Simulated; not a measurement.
**AlPH3 (quartet): trial inputs and their diagnosis**

2 inputs are run for AlPH3 (quartet) as typed; the log has to tell whether the result can be used and what must change.

The runs use an electronic-structure code, Gaussian basis; the settings change from run to run.

21 further runs of the same task are left out: 7 that didn't finish, 14 set aside as unsound or not needed.

## (1) The geometry

The geometry is a PBE0/def2-TZVP stationary point (not a proven minimum) of the parent state, kept for this charge and spin.

5 atoms, charge 0, spin multiplicity 4.

Atoms are counted from 1 here; the program's logs count them from 0.

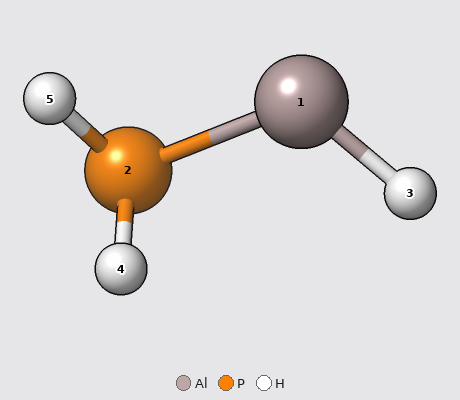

The structure; aluminium light grey, phosphorus orange, hydrogen white; atoms are numbered from 1 in the order of the file.

## (2) Input 1

Input file in.yaml:

```yaml
crystal:
  periodic: [false, false, false]
  atoms:
    - {symbol: Al, position_ang: [0.042298, -0.119616, 1.254150]}
    - {symbol: P, position_ang: [-0.090450, 0.068392, -1.079457]}
    - {symbol: H, position_ang: [-0.052697, 1.261982, 2.066825]}
    - {symbol: H, position_ang: [1.035122, 0.939745, -1.114035]}
    - {symbol: H, position_ang: [0.664801, -1.101382, -1.353659]}
basis:
  gaussian: {orbitals: cc-pVDZ}
magnetization: {spin_polarized: false, initial_magnetization: 3}
correlation: {method: fic_mrcisd_q, electrons: outside_noble_gas, active_space: {window: {electrons: 5, orbitals: 5}, states: [{multiplicity: 4, irrep: E1u, weights: [1]}]}}
```

On the command line:

```sh
> dft run in.yaml --threads 1 --pin off --events-out ev --progress --plain --max-ram 2393MiB
```

The log of the run:

```text
Functional definition: HF
  name "HF"
  cite "Fock, Z. Phys. 61, 126 (1930) doi:10.1007/BF01340294"
  parent pbe
  exchange = exact_x
  correlation = 0
988 factors; integrals over basis functions are off by at most 1.9e-7 eV
mean field evaluation 1: about -15896.6743 eV, gradient 1.1e1 eV
mean field evaluation 2: about -15896.7054 eV, gradient 1.1e1 eV
mean field evaluation 4: about -15898.0050 eV, gradient 2.2e0 eV
mean field evaluation 8: about -15898.1246 eV, gradient 4.2e-1 eV
mean field evaluation 16: about -15898.1313 eV, gradient 1.9e-6 eV
mean field evaluation 32: about -15896.3260 eV, gradient 1.2e1 eV
mean field -15898.13127927 eV, -584.2455483727 hartree, gradient 1.9e-6 eV, S^2 3.750000; 3 other end points of the search recorded, 0 dependent functions left out
reference -15898.13127927 eV, -584.2455483727 hartree; 17, 14 occupied and 34, 37 virtual orbitals, 988 factors
Error: the irrep E1u is not accepted for these orbitals, which take A, or 1 to 1
```

Wall time 1 s (1 thread of Arm Neoverse V1, shared host).

What is wrong: The run stopped with an error. The symmetry label isn't in the molecule's group. Cure: name an irrep that the log lists.

## (3) Input 2

Input file in.yaml:

```yaml
crystal:
  periodic: [false, false, false]
  atoms:
    - {symbol: Al, position_ang: [0.042298, -0.119616, 1.254150]}
    - {symbol: P, position_ang: [-0.090450, 0.068392, -1.079457]}
    - {symbol: H, position_ang: [-0.052697, 1.261982, 2.066825]}
    - {symbol: H, position_ang: [1.035122, 0.939745, -1.114035]}
    - {symbol: H, position_ang: [0.664801, -1.101382, -1.353659]}
basis:
  gaussian: {orbitals: cc-pVDZ, fitting: {mean_field: def2-universal-jkfit}}
magnetization: {spin_polarized: true, initial_magnetization: 7}
correlation: {method: bccd, electrons: outside_noble_gas}
```

Same command.

The log of the run:

```text
Functional definition: HF
  name "HF"
  cite "Fock, Z. Phys. 61, 126 (1930) doi:10.1007/BF01340294"
  parent pbe
  exchange = exact_x
  correlation = 0
310 factors; integrals over basis functions are off by at most 4.1e-1 eV
mean field evaluation 1: about -15882.0712 eV, gradient 1.1e1 eV
mean field evaluation 2: about -15883.6144 eV, gradient 5.0e0 eV
mean field evaluation 4: about -15884.0805 eV, gradient 1.0e0 eV
mean field evaluation 8: about -15884.1928 eV, gradient 2.7e-1 eV
mean field evaluation 16: about -15884.0805 eV, gradient 1.0e0 eV
mean field evaluation 32: about -15884.2111 eV, gradient 2.4e-5 eV
mean field evaluation 64: about -15884.7817 eV, gradient 1.4e0 eV
mean field evaluation 96: about -15885.3515 eV, gradient 1.4e-1 eV
mean field evaluation 128: about -15881.8819 eV, gradient 6.0e0 eV
mean field evaluation 160: about -15883.4455 eV, gradient 7.1e-1 eV
mean field evaluation 192: about -15884.0931 eV, gradient 1.3e0 eV
mean field evaluation 224: about -15885.3520 eV, gradient 8.1e-2 eV
mean field evaluation 256: about -15884.1602 eV, gradient 5.1e-1 eV
mean field evaluation 288: about -15882.1385 eV, gradient 7.5e0 eV
mean field evaluation 320: about -15881.8539 eV, gradient 4.7e0 eV
mean field evaluation 352: about -15884.0064 eV, gradient 2.3e-4 eV
mean field -15885.35763729 eV, -583.7761256884 hartree, gradient 2.5e-6 eV, S^2 15.758266; 18 other end points of the search recorded, 0 dependent functions left out
determinant -15885.35763729 eV, -583.7761256884 hartree, with singles and doubles -15889.26360335 eV, -583.9196672934 hartree
determinant -15884.68385267 eV, -583.7513645603 hartree, with singles and doubles -15888.67257273 eV, -583.8979473188 hartree
determinant -15884.21113887 eV, -583.7339926485 hartree, with singles and doubles -15888.58867434 eV, -583.8948641097 hartree
determinant -15884.07419634 eV, -583.7289601032 hartree, with singles and doubles -15888.63968777 eV, -583.8967388189 hartree
determinant -15884.00642350 eV, -583.7264694975 hartree, with singles and doubles -15888.00080426 eV, -583.8732602826 hartree
determinant -15883.61201273 eV, -583.7119751688 hartree, with singles and doubles -15888.13006156 eV, -583.8780104008 hartree
10 core orbitals not correlated: weight in the atoms' cores, before any rotation towards them, 1.000 or more for the frozen orbitals, at most 0.000 for the correlated occupied ones
reference -15885.35763729 eV, -583.7761256884 hartree; 9, 2 occupied and 32, 39 virtual orbitals, 310 factors
second order -3.03578752 eV of doubles, -0.00000000 eV of singles
cycle   1  -3.90539171 eV  change    5.7e-4 eV  update   7.6e-3
cycle   2  -3.90405130 eV  change    1.3e-3 eV  update   5.3e-3
cycle   3  -3.90555090 eV  change   -1.5e-3 eV  update   4.9e-3
cycle   4  -3.91190740 eV  change   -6.4e-3 eV  update   4.3e-3
cycle   5  -3.91445558 eV  change   -2.5e-3 eV  update   3.4e-3
cycle   6  -3.91252931 eV  change    1.9e-3 eV  update   2.8e-3
cycle   7  -3.91284255 eV  change   -3.1e-4 eV  update   2.1e-3
cycle   8  -3.91215352 eV  change    6.9e-4 eV  update   1.1e-3
cycle   9  -3.91007415 eV  change    2.1e-3 eV  update   4.7e-4
cycle  10  -3.91108593 eV  change   -1.0e-3 eV  update   2.4e-4
cycle  11  -3.91098892 eV  change    9.7e-5 eV  update   1.5e-4
cycle  12  -3.91114544 eV  change   -1.6e-4 eV  update   8.1e-5
cycle  13  -3.91109128 eV  change    5.4e-5 eV  update   4.0e-5
cycle  14  -3.91119966 eV  change   -1.1e-4 eV  update   2.1e-5
cycle  15  -3.91117473 eV  change    2.5e-5 eV  update   1.1e-5
cycle  16  -3.91117295 eV  change    1.8e-6 eV  update   6.8e-6
Total energy: -15889.26881025 eV, -583.9198586433 hartree
```

It took 8.5 s on 1 thread of Arm Neoverse V1, shared host.

Diagnosis: The run converged, which proves nothing about the input. Far too many unpaired electrons are asked for. Its energy belongs to the state of multiplicity 8, not to the quartet that was meant. To mend it, set initial_magnetization to that of the wanted state.

## (4) Summary

```csv
input,level,ended,cause,time
1,"MRCISD+Q(5,5)/cc-pVDZ",stopped by an error,the symmetry label isn't in the molecule's group,1 s
2,BCCD on UHF/cc-pVDZ,converged,far too many unpaired electrons are asked for,8.5 s
```

1 stopped by an error, 1 converged. The input that converges on a wrong geometry or spin is the dangerous one: no error points at it, so geometry and ⟨S²⟩ have to be checked.
